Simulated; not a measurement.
# Magnons of MnNi₃

MnNi₃ (space group Pm3̄m, No. 221); a = 3.593 Å. Magnons computed with PBEsol, from exchange couplings between the atomic moments.

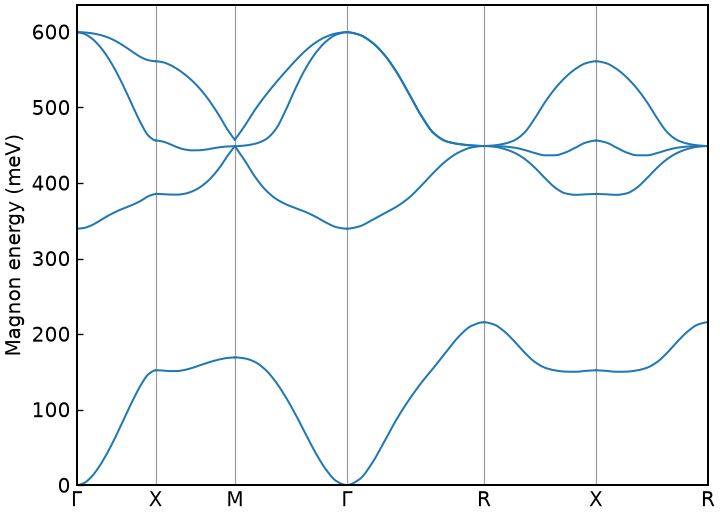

The order computed is ferromagnetic, with moments of 3.16 μB on Mn and 0.52 μB on Ni. It is the lowest of the few orders that were tried for this material, which needn't be the order found in nature. Four branches, one for each magnetic atom of the cell, reach up to 599.6 meV, at Γ. From Γ towards X the lowest branch starts as the square of the wavevector, as it should in a ferromagnet; the stiffness in that direction is about 410 meV Å². Spin–orbit coupling, which would open a small gap at Γ, and the damping by electron–hole excitations are left out. In a metal that damping can wash out the upper part of the spectrum.

The run (SCF, exchange couplings and bands, from a saved state, PBEsol, spin-polarised, MnNi3, 4 atoms, k-mesh 12×12×12, cutoff 420 eV) took 31 min on 4 threads of Arm Neoverse V2, shared host. The earlier runs whose files it reads are not counted.
